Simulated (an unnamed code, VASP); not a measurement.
# Cross-check of GaAs between VASP and the unnamed code

Wanted: the spread between two codes on one cell, functional and k mesh.

Method: plane waves, with VASP 6.6.1 beside it; relaxation of cell and atoms at r2SCAN, in the unnamed code.

## (1) The structure

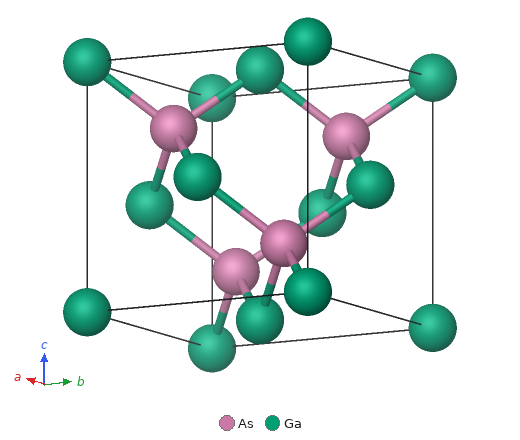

Start, viewed from a free direction; arsenic pink, gallium teal. This picture shows the conventional cell, with its axes. Bonds to atoms that aren't drawn are left out. Some periodic images of atoms are drawn too.

## (2) VASP: relaxation of cell and atoms, r2SCAN

The relaxed volume is the usual yardstick between codes: its relative difference is about their pressure difference at one cell divided by the bulk modulus.

Lines of VASP's logs that name or quote its potential files are left out.

INCAR reads:

```
SYSTEM = GaAs
PREC = Accurate
ENCUT = 450
EDIFF = 1E-06
NELM = 100
ISMEAR = 0
SIGMA = 0.03
LREAL = .FALSE.
ALGO = Normal
METAGGA = R2SCAN
LASPH = .TRUE.
NBANDS = 15
LORBIT = 11
LWAVE = .FALSE.
LCHARG = .FALSE.
KPAR = 2
IBRION = 2
NSW = 50
ISIF = 3
EDIFFG = -0.01
```

POSCAR reads:

```
GaAs
1.0
    0.0000000000      2.8268500000      2.8268500000
    2.8268500000      0.0000000000      2.8268500000
    2.8268500000      2.8268500000      0.0000000000
As Ga
1 1
Direct
    0.7500000000      0.7500000000      0.7500000000
    0.0000000000      0.0000000000      0.0000000000
```

KPOINTS reads:

```
Automatic mesh
0
Gamma
6 6 6
0 0 0
```

The projector-augmented-wave data sets are As and Ga_d (PBE family, release 64).

Started as:

```bash
> mpirun -np 2 vasp_std
```

Numbers of over 12 decimals in the logs are rounded to 6 here.

What it wrote:

```text
[banner, memory and clock lines left out]
running    2 mpi-ranks, on    1 nodes
 distrk:  each k-point on    1 cores,    2 groups
 distr:  one band on    1 cores,    1 groups

 POSCAR found type information on POSCAR AsGa
 POSCAR found :  2 types and       2 ions
|                                                                             |
|               ----> ADVICE to this user running VASP <----                  |
|                                                                             |
|     You enforced a specific xc type in the INCAR file but a different       |
|     [... a line on the potential file left out ...]
|     I HOPE YOU KNOW WHAT YOU ARE DOING!                                     |
|                                                                             |

 LDA part: xc-table for (None), standard interpolation
 POSCAR, INCAR and KPOINTS ok, starting setup
 FFT: planning ... GRIDC
 FFT: planning ... GRID_SOFT
 FFT: planning ... GRID
 WAVECAR not read
 entering main loop
       N       E                     dE             d eps       ncg     rms          rms(c)
DAV:   1     0.610694330352E+02    0.61069E+02   -0.88293E+03   496   0.157E+03
DAV:   2    -0.227555861921E+02   -0.83825E+02   -0.80223E+02   550   0.310E+02
DAV:   3    -0.290138699462E+02   -0.62583E+01   -0.62365E+01   578   0.681E+01
DAV:   4    -0.291140787690E+02   -0.10021E+00   -0.10019E+00   571   0.984E+00
DAV:   5    -0.291154233485E+02   -0.13446E-02   -0.13446E-02   592   0.103E+00    0.319E+00
DAV:   6    -0.270381806120E+02    0.20772E+01   -0.52327E-01   564   0.139E+01    0.192E+00
DAV:   7    -0.270308295718E+02    0.73510E-02   -0.17347E-01   564   0.359E+00    0.875E-01
DAV:   8    -0.270344613514E+02   -0.36318E-02   -0.83463E-03   564   0.758E-01    0.326E-01
DAV:   9    -0.270348977376E+02   -0.43639E-03   -0.13754E-03   565   0.425E-01    0.467E-02
DAV:  10    -0.270349087991E+02   -0.11062E-04   -0.12643E-04   571   0.812E-02    0.226E-02
DAV:  11    -0.270349052506E+02    0.35484E-05   -0.16028E-05   585   0.291E-02    0.229E-03
DAV:  12    -0.270349046739E+02    0.57675E-06   -0.54046E-07   464   0.113E-02
   1 F= -.27034905E+02 E0= -.27034905E+02  d E =-.270349E+02
 curvature:   0.00 expect dE= 0.000E+00 dE for cont linesearch  0.000E+00
 trial: gam= 0.00000 g(F)=  0.730E-44 g(S)=  0.170E-02 ort = 0.000E+00 (trialstep = 0.100E+01)
 search vector abs. value=  0.170E-02
 bond charge predicted
       N       E                     dE             d eps       ncg     rms          rms(c)
DAV:   1    -0.270529489967E+02   -0.18044E-01   -0.22189E-01   585   0.906E+00    0.775E-01
DAV:   2    -0.270392723358E+02    0.13677E-01   -0.20572E-02   592   0.310E+00    0.368E-01
DAV:   3    -0.270355211406E+02    0.37512E-02   -0.41921E-03   606   0.137E+00    0.729E-02
DAV:   4    -0.270351760481E+02    0.34509E-03   -0.56193E-04   588   0.380E-01    0.170E-02
DAV:   5    -0.270351817207E+02   -0.56726E-05   -0.27070E-05   636   0.703E-02    0.139E-02
DAV:   6    -0.270351859072E+02   -0.41865E-05   -0.99709E-06   642   0.422E-02    0.303E-03
DAV:   7    -0.270351841224E+02    0.17848E-05   -0.15887E-06   457   0.190E-02    0.373E-03
DAV:   8    -0.270351861298E+02   -0.20074E-05   -0.23801E-07   289   0.501E-03    0.282E-04
DAV:   9    -0.270351858545E+02    0.27537E-06   -0.37575E-08   303   0.212E-03
   2 F= -.27035186E+02 E0= -.27035186E+02  d E =-.281181E-03
 trial-energy change:   -0.000281  1 .order   -0.000387   -0.001697    0.000923
 step:   0.5891(harm=  0.6476)  dis= 0.00000  next Energy=   -27.035383 (dE=-0.478E-03)
 bond charge predicted
       N       E                     dE             d eps       ncg     rms          rms(c)
DAV:   1    -0.270383470573E+02   -0.31609E-02   -0.36973E-02   592   0.363E+00    0.320E-01
DAV:   2    -0.270360599987E+02    0.22871E-02   -0.35711E-03   592   0.136E+00    0.151E-01
DAV:   3    -0.270354577145E+02    0.60228E-03   -0.65750E-04   606   0.547E-01    0.314E-02
DAV:   4    -0.270353939205E+02    0.63794E-04   -0.90748E-05   581   0.145E-01    0.655E-03
DAV:   5    -0.270353911526E+02    0.27679E-05   -0.35040E-06   578   0.225E-02    0.543E-03
DAV:   6    -0.270353867348E+02    0.44178E-05   -0.13214E-06   310   0.159E-02    0.112E-03
DAV:   7    -0.270353872188E+02   -0.48402E-06   -0.20344E-07   303   0.575E-03
   3 F= -.27035387E+02 E0= -.27035387E+02  d E =-.482545E-03
 curvature:  -0.31 expect dE=-0.276E-05 dE for cont linesearch -0.276E-05
 trial: gam=-0.06669 g(F)=  0.730E-43 g(S)=  0.876E-05 ort = 0.122E-03 (trialstep = 0.918E+00)
 search vector abs. value=  0.453E-07
 reached required accuracy - stopping structural energy minimisation
```

From OUTCAR (step 2):

```text
ion  position               nearest neighbor table
   1  0.750  0.750  0.750-   2 2.45   2 2.45   2 2.45   2 2.45
   2  0.000  0.000  0.000-   1 2.45   1 2.45   1 2.45   1 2.45

  LATTYP: Found a face centered cubic cell.
 ALAT       =     5.6537000000

 Subroutine GETGRP returns: Found 24 space group operations
 (whereof 24 operations were pure point group operations)

The static configuration has the point symmetry T_d .

 Found     16 irreducible k-points:

   k-points           NKPTS =     16   k-points in BZ     NKDIM =     16   number of bands    NBANDS=     15

   dimension x,y,z NGX =    28 NGY =   28 NGZ =   28
   dimension x,y,z NGXF=    56 NGYF=   56 NGZF=   56

   ENCUT  =  450.0 eV  33.07 Ry    5.75 a.u.   6.91  6.91  6.91*2*pi/ulx,y,z

   NELECT =      18.0000    total number of electrons

 k-points in reciprocal lattice and weights: Automatic mesh
   0.00000000  0.00000000  0.00000000       0.005
   0.16666667  0.00000000  0.00000000       0.037
   0.33333333  0.00000000  0.00000000       0.037
   0.50000000  0.00000000  0.00000000       0.019
   0.16666667  0.16666667  0.00000000       0.028
   0.33333333  0.16666667  0.00000000       0.111
   0.50000000  0.16666667  0.00000000       0.111
  -0.33333333  0.16666667  0.00000000       0.111
  -0.16666667  0.16666667  0.00000000       0.056
[...]
-0.33333333  0.33333333  0.16666667       0.111
  -0.33333333  0.50000000  0.16666667       0.056

 average (electrostatic) potential at core
       1 -54.9558       2 -71.3127

 E-fermi :   3.8195

 k-point     1 :       0.0000    0.0000    0.0000
  band No.  band energies     occupation
    ...
      5     -11.5220      2.00000
      6      -9.5377      2.00000
      7       3.6242      2.00000
      8       3.6242      2.00000
      9       3.6242      2.00000
     10       4.5672      0.00000
     11       7.6595      0.00000
     12       7.6596      0.00000
     13       7.6596      0.00000
     14      11.8432      0.00000
    ...

 k-point     2 :       0.1667    0.0000    0.0000
  band No.  band energies     occupation
    ...
      5     -11.5222      2.00000
      6      -9.2034      2.00000
      7       0.9305      2.00000
      8       3.2360      2.00000
      9       3.2360      2.00000
     10       5.6064      0.00000
     11       8.2240      0.00000
     12       8.2241      0.00000
     13       8.6987      0.00000
     14      13.1752      0.00000
    ...

 k-point     3 :       0.3333    0.0000    0.0000
  band No.  band energies     occupation
    ...
      5     -11.5204      2.00000
      6      -8.3439      2.00000
      7      -1.8479      2.00000
      8       2.6722      2.00000
      9       2.6723      2.00000
     10       5.1831      0.00000
     11       8.6644      0.00000
     12       8.6645      0.00000
     13      11.3777      0.00000
     14      13.0088      0.00000
    ...

  Total        0.0110014      0.0110014      0.0110014      0.0000000     -0.0000000     -0.0000000
  in kB        0.3876029      0.3876029      0.3876029      0.0000000     -0.0000000     -0.0000000
  external PRESSURE =       0.3876029 kB  Pullay stress =       0.0000000 kB

  energy-cutoff  :      450.00
  volume of cell :       45.47
      direct lattice vectors                 reciprocal lattice vectors
    -0.000000000  2.833000659  2.833000659    -0.176491311  0.176491311  0.176491311
     2.833000659  0.000000000  2.833000659     0.176491311 -0.176491311  0.176491311
     2.833000659  2.833000659  0.000000000     0.176491311  0.176491311 -0.176491311

 POSITION                                       TOTAL-FORCE (eV/Angst)
 -----------------------------------------------------------------------------------
      4.24950      4.24950      4.24950        -0.000000     -0.000000     -0.000000
     -0.00000      0.00000      0.00000         0.000000      0.000000      0.000000
 -----------------------------------------------------------------------------------
    total drift:                                0.000013      0.000013      0.000013

  FREE ENERGIE OF THE ION-ELECTRON SYSTEM (eV)
  ---------------------------------------------------
  free  energy   TOTEN  =       -27.0353872188 eV

  energy  without entropy=      -27.0353872188  energy(sigma->0) =      -27.03538722

 reached required accuracy - stopping structural energy minimisation

 total charge
# of ion       s       p       d       tot
------------------------------------------
    1        1.201   1.640   0.032   2.873
    2        0.844   0.791   9.998  11.633
--------------------------------------------------
tot          2.045   2.431  10.030  14.506

[... 3 further parts left out ...]
```

CONTCAR:

```
GaAs
   1.00000000000000
    -0.0000000000000000    2.8330006590163972    2.8330006590163972
     2.8330006590163972    0.0000000000000000    2.8330006590163972
     2.8330006590163972    2.8330006590163972    0.0000000000000000
  As              Ga
     1     1
Direct
     0.7500000000000000    0.7500000000000000    0.7500000000000000
     0.0000000000000000    0.0000000000000000    0.0000000000000000
```

## (3) the unnamed code: relaxation of cell and atoms, r2SCAN

The unnamed code runs on its default PAW (the set named soft_2) files.

The same cell, functional, mesh and smearing now go to the unnamed code, which takes its cutoff from its data sets.

input.yaml reads:

```yaml
crystal:
  lattice:
    - [0.0, 2.82685, 2.82685]
    - [2.82685, 0.0, 2.82685]
    - [2.82685, 2.82685, 0.0]
  atoms:
    - { symbol: As, position: [0.75, 0.75, 0.75] }
    - { symbol: Ga, position: [0.0, 0.0, 0.0] }
hamiltonian:
  xc: r2scan
  pseudopotentials: { kind: paw }
kpoints:
  mp_grid: { grid: [6, 6, 6] }
scf:
  occupations: { method: gaussian, width: 0.03 }
relax:
  f_tol: 0.01
  max_steps: 60
  cell: { stress_tol: 0.05 }
output:
  forces: true
  stress: true
```

Started as:

```bash
> dft run input.yaml --threads 4 --pin off --max-ram 9216MiB --backend cpu --events-out ev --progress --plain --runs-dir out
```

What it wrote:

```text
Engine: dft, aarch64-unknown-linux-gnu
Pseudopotentials: kind: paw
Pseudopotential: As, paw, valence charge 15, recommended cutoff 500 eV (meta_gga), As.paw
Pseudopotential: Ga, paw, valence charge 13, recommended cutoff 500 eV (meta_gga), Ga.paw
Functional definition: r2SCAN
  parameter k0 = 0.174
  parameter k1 = 0.065
  parameter a1 = 4.9479
  exchange = r2scan_x(k0 = k0, k1 = k1, a1 = a1)
  correlation = r2scan_c
Crystal: 2 atoms, lattice volume = 45.179 Å³
Basis set: ecut = 500 eV, 1139 PW (Γ), exchange–correlation on 120×120×120 points (64 copies of the dense FFT grid, shifted against one another)
Bands: 18, of which v1, the nominal top of the filled ones, is band 14 counted from 1 (13 counted from 0)
Symmetry: 24 space group operations
Space group: F-43m (ITA 216), of the structure as read, at distance tolerance 3.6e-5 Å
k-points: 16 of 216 (time reversal used)
Non-local potential: As, projectors of the file, l = 0: 2, l = 1: 2, l = 2: 3, l = 3: 1
Non-local potential: Ga, projectors of the file, l = 0: 2, l = 1: 2, l = 2: 3, l = 3: 1
PAW form: soft (Blöchl's): semilocal exchange-correlation on the pseudo side does not see the compensation charge
PAW frozen core: As, regenerated for the run's functional (the file was generated under x = pbe(κ = 0.804, μ = 0.219515), c = pbe(β = 0.066725))
PAW frozen core: Ga, regenerated for the run's functional (the file was generated under x = pbe(κ = 0.804, μ = 0.219515), c = pbe(β = 0.066725))
PAW one-centre angular grid: As, 590 points (default); XC on 160 Gauss nodes
PAW one-centre angular grid: Ga, 590 points (default); XC on 160 Gauss nodes
Initial density: superposition of atomic densities (neutral atoms: chi_scale 0, normalization atom), corrected by the library's trained network
Initial wavefunctions: pseudopotential atomic-orbital guess
Functional: x = r2scan, c = r2scan; τ floored in thin density (d = 2e-4 eV/Å³)
SCF iter   1: F=—  HF=-8655.726951 eV  |F-HF|=—  |Δ(HF+E_count)|=         —  Δρ=8.16e-3  dr2=1.11e-2  dr2_τ=4.55e-3  ethr=1.77e-3  ⟨swp⟩=5.9  Hψ=1378  notcnv=0
preconditioner: auto → none  [insulator: Δε(μ)=0.949 eV  Ē_g=16.340 eV  σ=0.030 eV  W_gap=1.00  n_scr=14 (ndim 8)  ℏωp=23.4 eV  f_vac=0.090  D(μ)=0.00/eV (n_scr^D=0)  ε∞_Penn≈3.1]
SCF iter   2: F=—  HF=-8655.737138 eV  |F-HF|=—  |Δ(HF+E_count)|=   1.02e-2  Δρ=1.75e-3  dr2=1.43e-3  dr2_τ=3.66e-5  ethr=3.95e-5  ⟨swp⟩=2.1  Hψ=706  notcnv=0
SCF iter   3: F=—  HF=-8655.736812 eV  |F-HF|=—  |Δ(HF+E_count)|=   3.26e-4  Δρ=1.60e-3  dr2=4.12e-4  dr2_τ=3.80e-6  ethr=5.10e-6  ⟨swp⟩=2.0  Hψ=495  notcnv=0
SCF iter   4: F=—  HF=-8655.737016 eV  |F-HF|=—  |Δ(HF+E_count)|=   2.04e-4  Δρ=3.14e-4  dr2=3.02e-5  dr2_τ=5.56e-7  ethr=1.47e-6  ⟨swp⟩=2.7  Hψ=541  notcnv=0
SCF iter   5: F=—  HF=-8655.737002 eV  |F-HF|=—  |Δ(HF+E_count)|=   1.43e-5  Δρ=4.92e-5  dr2=1.23e-6  dr2_τ=1.10e-8  ethr=1.08e-7  ⟨swp⟩=2.0  Hψ=512  notcnv=0
SCF iter   6: F=—  HF=-8655.737002 eV  |F-HF|=—  |Δ(HF+E_count)|=   4.14e-7  Δρ=1.60e-5  dr2=1.51e-7  dr2_τ=2.52e-9  ethr=4.41e-9  ⟨swp⟩=2.0  Hψ=512  notcnv=0
SCF iter   7: F=-8655.737001 eV  HF=-8655.737001 eV  |F-HF|=3.35e-9  |Δ(HF+E_count)|=   1.71e-8  Δρ=3.87e-6  dr2=8.73e-9  dr2_τ=4.75e-11  ethr=3.57e-10  ⟨swp⟩=4.0  Hψ=867  notcnv=0
SCF 1 converged in 7 iterations: F = -8655.737001 eV  dr2 = 8.73e-9
  greatest PAW one-centre occupation: 0.999 electrons in one spin orbital (limit 2), on the As atom at site 0 (counted from 0), in its partial waves of l = 2
relax step   1: F+E_penalty+E_count = -8655.73700149 eV  Δ(F+E_penalty+E_count) = +0.000e0 eV  max|allowed force component| = 1.278e-16 eV/Å  Δτ_max = 0.0000 Å  P = +0.496 GPa  Ω = 45.179 Å³  (7 SCF iters, dr2 threshold 1.00e-7 eV, accepted)
[...]
relax step   2: F+E_penalty+E_count = -8655.73739504 eV  Δ(F+E_penalty+E_count) = -3.935e-4 eV  max|allowed force component| = 1.829e-17 eV/Å  Δτ_max = 0.0000 Å  P = +0.064 GPa  Ω = 45.443 Å³  energy of the carried Pulay correction = -6.464e-5 eV  (4 SCF iters, dr2 threshold 2.00e-7 eV, accepted)
[...]
relax step   3: F+E_penalty+E_count = -8655.73739343 eV  Δ(F+E_penalty+E_count) = +1.615e-6 eV  max|allowed force component| = 4.510e-17 eV/Å  Δτ_max = 0.0000 Å  P = +0.001 GPa  Ω = 45.482 Å³  energy of the carried Pulay correction = -7.427e-5 eV  (4 SCF iters, dr2 threshold 1.03e-8 eV, accepted)
[...]
relax step   4: F+E_penalty+E_count = -8655.73744992 eV  Δ(F+E_penalty+E_count) = -5.649e-5 eV  max|allowed force component| = 3.643e-17 eV/Å  Δτ_max = 0.0000 Å  P = +0.002 GPa  Ω = 45.482 Å³  stress off target by 1.99e-3 GPa  SCF on the basis re-selected at this cell (its energy is not comparable with the rows above)  (5 SCF iters)
basis re-selected at this cell: Δ(F+E_penalty+E_count) = -5.649e-5 eV, ΔP = +0.001 GPa vs the last step (what re-selecting the basis moved, of the pressure what is left beyond the Pulay correction that the steps carried, after the strain that the cell walked since its last selection, with what the two solves' SCF thresholds leave and, on support functions, any second-order correction that the steps lacked; it is no m [...]
SCF converged after 5 iterations
Free energy (F): -8655.737450 eV
Harris-Foulkes:  -8655.737450 eV  (|F-HF|=1.82e-12)
Internal energy: -8655.737450 eV  (E = F + TS)
E sigma→0 (E₀):  -8655.737450 eV
Fermi energy:    8.334104 eV
--- Per-component energies (eV) ---
  E_band       = -333.105217
  E_kinetic    = 218.479030
  E_local      = -3929.184385  (includes V_loc(G=0)·N_el)
  E_nonlocal   = -242.813118
  E_hartree    = 1981.290393
  E_xc         = -136.525384
  E_vxc        = -143.792895  (∫ρ·V_xc dr)
  E_paw        = -3852.146463  (= ΣΔE_a)
  E_vpaw       = -205.878965  (= ΣTr[D̂ρ^β])
  E_aug_tail   = -0.000044  (compensation charges beyond the density's cutoff)
  E_vtau       = 7.504354  (kinetic-family band-sum trace: ∫τ·v_τ [+ j·A + Jᵃ·Aᵃ] dr)
  E_ewald      = -2692.727002
  E_core_change = -2.110478  (= ΣΔE_core)
  E_smearing   = -0.000000  (= −TS)
  E_closure    = -0.000000  (closes the sum)
  Σ components = -8655.737450   (vs F -8655.737450, Δ=0.00e0)
--- Forces (eV/Å), atoms counted from 1 ---
  atom   1  As     0.00000000    -0.00000000     0.00000000
  atom   2  Ga    -0.00000000     0.00000000     0.00000000
  max |Σ_I F_I| component: 5.67e-17 eV/Å
--- Stress (GPa, compression-positive) ---
        0.001994       0.000000       0.000000
        0.000000       0.001994       0.000000
        0.000000       0.000000       0.001994
  P = ⅓ Tr σ = 0.0020 GPa (0.020 kbar)
--- Relaxed structure (3 steps of the walk, 3 accepted, 1 SCFs on fresh bases) ---
  F+E_penalty+E_count = -8655.73744992 eV   max|allowed force component| = 3.643e-17 eV/Å   (the final SCF, on the basis selected at the relaxed cell)
  cell:  # Å, volume = 45.4819 Å³
    - [0.0, 2.833150, 2.833150]
    - [2.833150, 0, 2.833150]
    - [2.833150, 2.833150, 0]
  atoms:
    - { symbol: As, position: [0.750000, 0.750000, 0.750000] }
    - { symbol: Ga, position: [0, 0, 0] }
```

The job ended after 6 s (4 threads of Arm Neoverse N1, shared host; peak memory 0.46 GiB).

## (4) Side by side

Known differences besides the PAW data sets themselves: VASP keeps PBE cores, the unnamed code makes them for the functional; both relaxations stop at a tolerance, which leaves soft axes loose, and VASP keeps its plane-wave basis; the data sets hold 28 valence electrons in the unnamed code (default PAW (the set named soft_2) files) and 18 in VASP; the cutoff is 500 eV in the unnamed code and 450 eV in VASP; the unnamed code adds a Pulay correction to the stress that steers its cell, VASP none. Total energies have different zeros and are not compared.

Compared:

| quantity | unnamed code | VASP | difference |
| --- | --- | --- | --- |
| volume (Å³) | 45.48 | 45.47 | +0.02 % |
| edge a after relaxation, in the typed setting (Å) | 4.007 | 4.006 | +0.00 % |

The walks stopped with 0.00 GPa left in the unnamed code and 0.04 GPa in VASP; each walk ends within a tolerance, so the volume difference is uncertain by about these residues over the bulk modulus, most in soft cells.

## (5) Outcome

```json
{"difference in volume (relaxation of cell and atoms, r2SCAN)": "0.016 %"}
```

The difference in volume is 0.016 % (relaxation of cell and atoms, r2SCAN), within the 1.2 % picked in this series as the mark of a large difference, as far as the stopping tolerances let one tell. Differences of this kind measure data sets and numerical settings, not the functional's error against experiment.

[Lines on the potential files, build, host, timing and source positions are cut from VASP's logs without a mark.]

[Logs are printed without paths, hosts, clocks, repeated set-up lines and the standing remarks that a program may print on its own settings, such as how far it seeks lower states.]

[Hosts, paths, dates, database ids (printed as entryN), source tags and the programs' standing remarks are cut or masked in the printed files.]
